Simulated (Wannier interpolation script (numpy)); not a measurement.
# Spin Hall conductivity of Pd

Palladium (Pd) in the cubic space group Fm3̄m, a = 3.893 Å. The run is a PBE calculation with spin–orbit coupling in the unnamed code; Wannier functions (5 × 5 × 5 k-points) carry it to the 140 × 140 × 140 points of the sum, with Fermi occupations at 300 K. Here σ^z_xy means spin along z carried along x by a field along y, in units of (ħ/e) S/cm; papers that use ħ/2e print twice the number. In this cubic crystal one number holds for every such set of perpendicular axes, up to the sign.

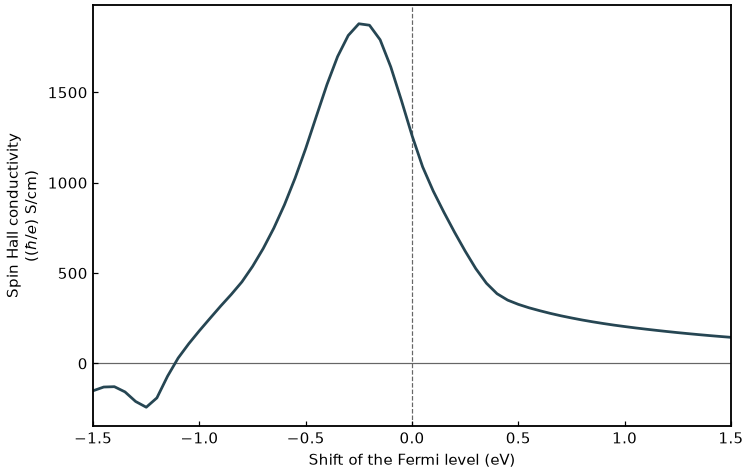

The spin Hall conductivity of the neutral crystal, at zero shift, is 1260 (ħ/e) S/cm. It is sensitive to the filling: within 0.1 eV to either side it ranges from 953 to 1640 (ħ/e) S/cm. The curve crosses zero at about −1.10 eV. The curve lies farthest from zero at −0.25 eV, with 1880 (ħ/e) S/cm. Other potentials or Wannier functions can move such values by a tenth or more. Across the transition series the intrinsic value tends to be negative up to about half filling of the d shell and positive beyond. Pd, with 10 valence electrons, follows that rule. Shifting the Fermi level leaves the bands as they are, which real doping does only roughly. Impurity scattering (skew scattering, side jump) isn't included.

Measured cost: 74 s on 4 threads of Arm Neoverse N1, shared host (Wannier interpolation script, sums over meshes up to 140×140×140, PBE, spin-orbit, Pd, 1 atom, k-mesh 5×5×5, cutoff 780 eV). The earlier runs whose files it reads are not counted.
